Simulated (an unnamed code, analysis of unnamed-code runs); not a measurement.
# Does Mg_In go to the (100) surface of InS?

How does the energy of Mg_In change with depth under the (100) face of InS? Model: a cell of 48 host atoms with 1 In taken out and 1 Mg put in, a symmetric slab with vacuum.

Method: plane-wave PAW DFT, PBEsol; a slab with vacuum, neutral defects, in the unnamed code.

## Step 1: Set-up

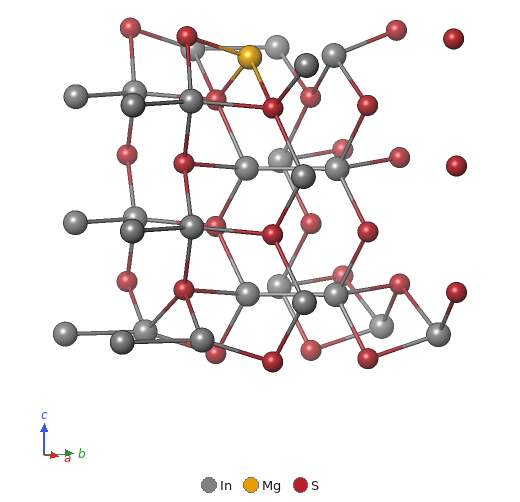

Start, viewed from the side, with the c axis up; indium grey, magnesium orange, sulfur red. Bonds to atoms that aren't drawn are left out. Some periodic images of atoms are drawn too.

The cell holds 48 atoms: 23 In, 1 Mg and 24 S. Its edges and angles: a = 9.414 Å, b = 10.651 Å, c = 23.000 Å, α = 90.0°, β = 90.0°, γ = 90.0°. It derives from InS (space group Pnnm), repeated 2×1×1. Vacuum lies along c. Nearest the centre at fractional (0.490, 0.870, 0.688): Mg12 at 0.00 Å, S48 at 2.38 Å, S22 at 2.60 Å, In35 at 2.77 Å, S46 at 2.95 Å, In34 at 3.48 Å, In8 at 3.55 Å, S44 at 3.99 Å.

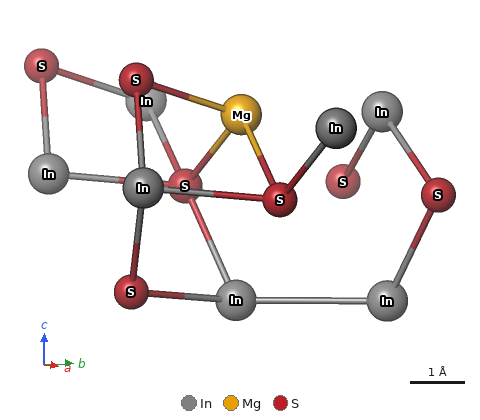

The atoms within 5 Å of the centre.

Coordinates:

```xyz
48
Lattice="9.4139 0.0000 0.0000 0.0000 10.6511 0.0000 0.0000 0.0000 23.0000" Properties=species:S:1:pos:R:3
In    2.4432    3.9437    7.1732
In    2.2588    6.7071    7.1748
In    0.6176    1.2380    8.3807
In    4.0772    9.4169    8.3832
In    2.9912    4.0625   10.6801
In    1.7098    6.5893   10.6794
In    0.6368    1.2627   12.3174
In    4.0622    9.3901   12.3193
In    2.9693    4.0875   14.6175
In    1.7329    6.5646   14.6178
In    0.0909    1.3816   15.8221
Mg    4.6156    9.2705   15.8228
S     2.1105    1.7007    6.4573
S     2.5893    8.9503    6.4572
S     4.5811    3.6818    8.6225
S     0.1209    6.9683    8.6222
S     2.2367    1.6507   10.4240
S     2.4604    9.0030   10.4270
S     4.5912    3.6761   12.5741
S     0.1115    6.9756   12.5749
S     2.2278    1.6415   14.3732
S     2.4753    9.0104   14.3768
S     4.4561    3.6233   16.5452
S     0.2424    7.0278   16.5433
In    7.1451    3.9456    7.1752
In    6.9615    6.7093    7.1733
In    5.3277    1.2357    8.3833
In    8.7898    9.4139    8.3832
In    7.6973    4.0627   10.6764
In    6.4145    6.5890   10.6771
In    5.3459    1.2645   12.3212
In    8.7699    9.3866   12.3202
In    7.6857    4.0916   14.6119
In    6.4300    6.5597   14.6133
In    4.7963    1.3831   15.8261
In    9.3185    9.2691   15.8257
S     6.8162    1.7022    6.4575
S     7.2961    8.9525    6.4599
S     9.2860    3.6835    8.6192
S     4.8234    6.9706    8.6214
S     6.9458    1.6495   10.4266
S     7.1703    9.0007   10.4258
S     9.2996    3.6765   12.5687
S     4.8140    6.9762   12.5701
S     6.9347    1.6461   14.3785
S     7.1797    9.0056   14.3782
S     9.1794    3.6276   16.5340
S     4.9390    7.0252   16.5372
```

The cell's shortest repeat is 9.4 Å.

## Step 2: The clean slab

The slab is cut stoichiometric, symmetric and without a dipole, at the in-plane lattice of the database's bulk structure, and all its atoms relax. Miller indices refer to pymatgen's conventional standard cell, whose axes can be ordered otherwise than in the space-group symbol.

File slab/input.yaml:

```yaml
crystal:
  lattice:
    - [4.706971, 0.0, 0.0]
    - [0.0, 10.651148, 0.0]
    - [0.0, 0.0, 23.0]
  atoms:
    - { symbol: In, position: [0.6257491, 0.3806566, 0.285058] }
    - { symbol: In, position: [0.3742509, 0.6193434, 0.285058] }
    - { symbol: In, position: [0.1257491, 0.1193434, 0.3710348] }
    - { symbol: In, position: [0.8742509, 0.8806566, 0.3710348] }
    - { symbol: In, position: [0.6257491, 0.3806566, 0.4570116] }
    - { symbol: In, position: [0.3742509, 0.6193434, 0.4570116] }
    - { symbol: In, position: [0.1257491, 0.1193434, 0.5429884] }
    - { symbol: In, position: [0.8742509, 0.8806566, 0.5429884] }
    - { symbol: In, position: [0.6257491, 0.3806566, 0.6289652] }
    - { symbol: In, position: [0.3742509, 0.6193434, 0.6289652] }
    - { symbol: In, position: [0.1257491, 0.1193434, 0.714942] }
    - { symbol: In, position: [0.8742509, 0.8806566, 0.714942] }
    - { symbol: S, position: [0.4612906, 0.1549786, 0.285058] }
    - { symbol: S, position: [0.5387094, 0.8450214, 0.285058] }
    - { symbol: S, position: [0.9612906, 0.3450214, 0.3710348] }
    - { symbol: S, position: [0.0387094, 0.6549786, 0.3710348] }
    - { symbol: S, position: [0.4612906, 0.1549786, 0.4570116] }
    - { symbol: S, position: [0.5387094, 0.8450214, 0.4570116] }
    - { symbol: S, position: [0.9612906, 0.3450214, 0.5429884] }
    - { symbol: S, position: [0.0387094, 0.6549786, 0.5429884] }
    - { symbol: S, position: [0.4612906, 0.1549786, 0.6289652] }
    - { symbol: S, position: [0.5387094, 0.8450214, 0.6289652] }
    - { symbol: S, position: [0.9612906, 0.3450214, 0.714942] }
    - { symbol: S, position: [0.0387094, 0.6549786, 0.714942] }
basis:
  ecutwfc: 420
  xc_grid: 2
hamiltonian:
  xc: pbesol
  pseudopotentials: { kind: paw, paw: { folder: soft_1 }, xc_functional: pbe }
kpoints:
  mp_grid: { grid: [2, 1, 1] }
scf:
  occupations: { method: fermi_dirac, width: 0.01 }
  max_iter: 80
relax:
  f_tol: 0.01
  max_steps: 100
  random_displacement: { amplitude: 0.03, seed: 2432 }
output:
  forces: true
  eigenvalues: true
```

Run with:

```console
> dft run input.yaml --threads 32 --pin off --max-ram 84787MiB --backend cuda --events-out ev --progress --plain --runs-dir out --max-vram 78GiB
```

Numbers of over 12 decimals in the logs are rounded to 6 here.

The program printed:

```text
[...]
Engine: dft, aarch64-unknown-linux-gnu
[...]
Pseudopotential: In, paw, valence charge 13, recommended cutoff 420 eV (normal), soft_1/In.paw
Pseudopotential: S, paw, valence charge 6, recommended cutoff 420 eV (normal), soft_1/S.paw
Functional definition: PBEsol
[...]
Crystal: 24 atoms, lattice volume = 1153.097 Å³
Basis set: ecut = 420 eV, 22513 PW (Γ), exchange–correlation on 64×144×320 points (8 copies of the dense FFT grid, shifted against one another)
Bands: 138, of which v1, the nominal top of the filled ones, is band 114 counted from 1 (113 counted from 0)
[...]
k-points: 2
[...]
Functional: x = pbesol(κ = 0.804, μ = 0.123457), c = pbesol(β = 0.046)
[...]
preconditioner: auto → Resta (q_TF=auto, 2.082 Å⁻¹)  ε∞=2.6  [insulator: Δε(μ)=1.267 eV  Ē_g=12.993 eV  σ=0.010 eV  W_gap=1.00  n_scr=182 (ndim 8)  ℏωp=16.5 eV  f_vac=0.442  D(μ)=0.00/eV (n_scr^D=0)   [...]
SCF iter   2: F=—  HF=-76933.525440 eV  |F-HF|=—  |Δ(HF+E_count)|=   4.20e-2  Δρ=2.13e-3  dr2=5.07e-2  ethr=9.05e-5  ⟨swp⟩=3.0  Hψ=478  notcnv=0  defer=38
[...]
SCF iter   6: F=-76933.516631 eV  HF=-76933.516634 eV  |F-HF|=3.10e-6  |Δ(HF+E_count)|=   5.28e-7  Δρ=3.69e-5  dr2=2.48e-5  ethr=4.39e-8  ⟨swp⟩=13.0  Hψ=1541  notcnv=0
SCF 2 converged in 6 iterations: F = -76933.516631 eV  dr2 = 2.48e-5
[...]
SCF 7 converged in 6 iterations: F = -76934.682202 eV  dr2 = 3.57e-8
relax step   7: F+E_penalty+E_count = -76934.68220225 eV  Δ(F+E_penalty+E_count) = -5.782e-4 eV  max|allowed force component| = 2.819e-3 eV/Å  Δτ_max = 0.0081 Å  (6 SCF iters, accepted)
SCF converged after 6 iterations
[...]
--- Relaxed structure (7 steps of the walk, 7 accepted, 0 SCFs on fresh bases) ---
[...]
```

It took 4.3 s on 1 × NVIDIA GB200 with 32 threads of Arm Neoverse V2, shared host; peak memory 1.2 GiB; 14 s of CPU time.

Step by step:

```
step  energy less that of the first step (eV)  largest force component (eV/Å)
   1                                   0.0000                          1.7913
   2                                  -1.2101                          0.6579
   3                                  -1.8588                          0.4219
   4                                  -2.1854                          0.2216
   5                                  -2.3641                          0.1210
   6                                  -2.3751                          0.0240
   7                                  -2.3756                          0.0028
```

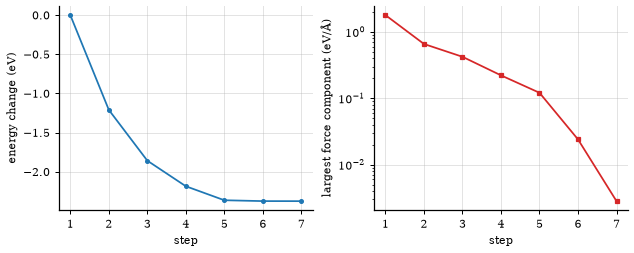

Energy and largest force along the relaxation.

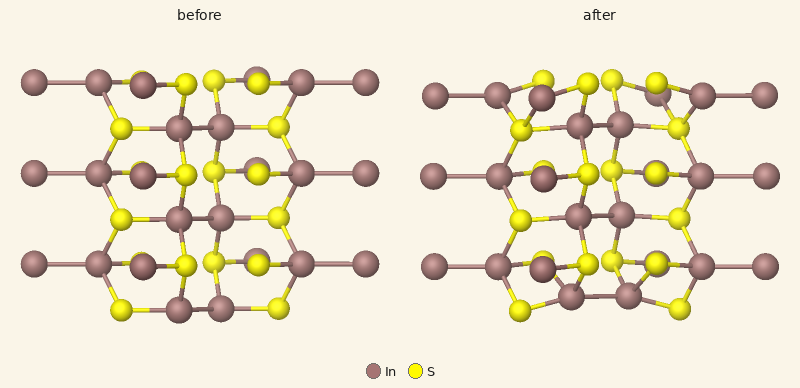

The structure before and after the relaxation, drawn at the same scale.

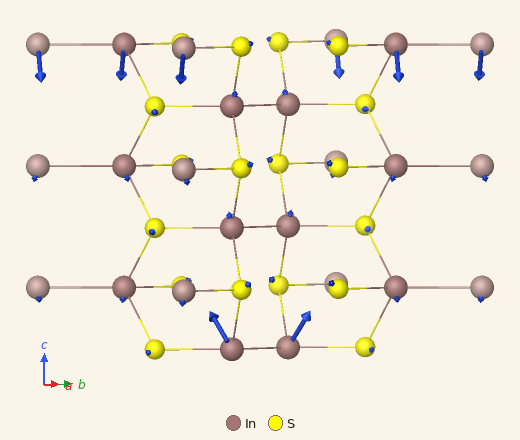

Displacements in the relaxation from the typed sites, exaggerated, the mean shift taken out; the longest in the cell stands for 0.75 Å. Some periodic images of atoms are drawn too.

The atoms that moved most (Å, from the sites as typed, ahead of the random displacement, the mean shift of all atoms taken out):

```
atom      dx      dy      dz  length
 In2   0.468   0.156   0.567   0.752
In12   0.468  -0.157  -0.567   0.752
In11  -0.468   0.156  -0.567   0.752
 In1  -0.468  -0.156   0.567   0.752
 In6  -0.009   0.031   0.125   0.129
 In8  -0.009  -0.031  -0.125   0.129
 In7   0.009   0.031  -0.125   0.129
 In5   0.009  -0.031   0.125   0.129
```

Final coordinates:

```xyz
24
Lattice="4.7070 0.0000 0.0000 0.0000 10.6511 0.0000 0.0000 0.0000 23.0000" Properties=species:S:1:pos:R:3
In    2.4740    3.8985    7.1226
In    2.2265    6.7537    7.1227
In    0.6098    1.2491    8.4195
In    4.0906    9.4031    8.4195
In    2.9508    4.0243   10.6354
In    1.7493    6.6279   10.6354
In    0.5973    1.3024   12.3625
In    4.1028    9.3499   12.3624
In    2.9632    4.0774   14.5784
In    1.7370    6.5746   14.5785
In    0.1205    1.4280   15.8752
In    4.5799    9.2240   15.8753
S     2.2000    1.5734    6.5286
S     2.5006    9.0787    6.5286
S     4.6160    3.7187    8.5948
S     0.0843    6.9334    8.5948
S     2.2510    1.5819   10.4679
S     2.4493    9.0702   10.4678
S     4.6045    3.7447   12.5300
S     0.0958    6.9075   12.5301
S     2.2625    1.6078   14.4030
S     2.4378    9.0443   14.4031
S     4.5533    3.7530   16.4693
S     0.1470    6.8989   16.4694
```

With the common shift taken out, atoms move by up to 0.75 Å from the bulk-cut sites, and by up to 0.57 Å along the normal.

On a dense mesh the slab's energy differs by 59 meV an atom, so the supercells take one more k-point along each vector.

## Step 3: Does the supercell reconstruct?

The clean supercell is relaxed from displaced atoms, since a reconstruction that only the larger cell allows would otherwise be counted to the defect.

File pristine.relax/input.yaml:

```yaml
crystal:
  lattice:
    - [9.413942, 0.0, 0.0]
    - [0.0, 10.651148, 0.0]
    - [0.0, 0.0, 23.0]
  atoms:
    - { symbol: In, position: [0.26280529, 0.36601715, 0.30967975] }
    - { symbol: In, position: [0.2365069, 0.63408101, 0.30968323] }
    - { symbol: In, position: [0.06478119, 0.1172711, 0.36606375] }
    - { symbol: In, position: [0.43452726, 0.88282401, 0.36606428] }
[... 38 atom lines left out ...]
    - { symbol: S, position: [0.98911229, 0.35157966, 0.54478196] }
    - { symbol: S, position: [0.51017388, 0.64852394, 0.54478645] }
    - { symbol: S, position: [0.74033982, 0.15094772, 0.62621927] }
    - { symbol: S, position: [0.7589547, 0.84913435, 0.62621992] }
    - { symbol: S, position: [0.98367747, 0.35235817, 0.71605436] }
    - { symbol: S, position: [0.5156103, 0.64771518, 0.71606055] }
basis:
  ecutwfc: 420
  xc_grid: 2
hamiltonian:
  xc: pbesol
  pseudopotentials: { kind: paw, paw: { folder: soft_1 }, xc_functional: pbe }
kpoints:
  mp_grid: { grid: [2, 2, 1] }
scf:
  occupations: { method: fermi_dirac, width: 0.01 }
  max_iter: 100
output:
  forces: true
relax:
  f_tol: 0.015
  max_steps: 80
  random_displacement: { amplitude: 0.05, seed: 2441 }
```

The program printed:

```text
[...]
Crystal: 48 atoms, lattice volume = 2306.194 Å³
Basis set: ecut = 420 eV, 45061 PW (Γ), exchange–correlation on 128×144×320 points (8 copies of the dense FFT grid, shifted against one another)
Bands: 276, of which v1, the nominal top of the filled ones, is band 228 counted from 1 (227 counted from 0)
[...]
k-points: 4
[...]
SCF iter   2: F=—  HF=-153866.418333 eV  |F-HF|=—  |Δ(HF+E_count)|=   1.00e-1  Δρ=2.28e-3  dr2=8.42e-2  ethr=1.02e-4  ⟨swp⟩=3.0  Hψ=1305  notcnv=0  defer=166
[...]
SCF iter   6: F=-153866.404985 eV  HF=-153866.404981 eV  |F-HF|=4.36e-6  |Δ(HF+E_count)|=   3.21e-6  Δρ=3.43e-5  dr2=3.13e-5  ethr=9.39e-9  ⟨swp⟩=3.0  Hψ=4241  notcnv=0
SCF 2 converged in 6 iterations: F = -153866.404985 eV  dr2 = 3.13e-5
[...]
SCF 5 converged in 7 iterations: F = -153866.803596 eV  dr2 = 4.45e-8
[...]
relax step   5: F+E_penalty+E_count = -153866.80359578 eV  Δ(F+E_penalty+E_count) = -3.032e-3 eV  max|allowed force component| = 6.917e-3 eV/Å  Δτ_max = 0.0333 Å  (7 SCF iters, accepted)
SCF converged after 7 iterations
[...]
--- Relaxed structure (5 steps of the walk, 5 accepted, 0 SCFs on fresh bases) ---
[...]
```

It took 4.8 s on 1 × NVIDIA GB200 with 32 threads; peak memory 1.4 GiB; 19 s of CPU time.

Atoms end at most 0.18 Å from the small cell's positions, with the small cell's period kept: the change of k-points moves them, and the defects are built on these positions.

[end of part 1 of 2]

[Logs are printed without paths, hosts, clocks, repeated set-up lines and the standing remarks that a program may print on its own settings, such as how far it seeks lower states.]

[Hosts, paths, dates, database ids (printed as entryN), source tags and the programs' standing remarks are cut or masked in the printed files.]

[Maps of the electrostatic potential energy from the unnamed code leave out the sawtooth potential of an applied field or a dipole correction, so their vacuum need not be flat.]
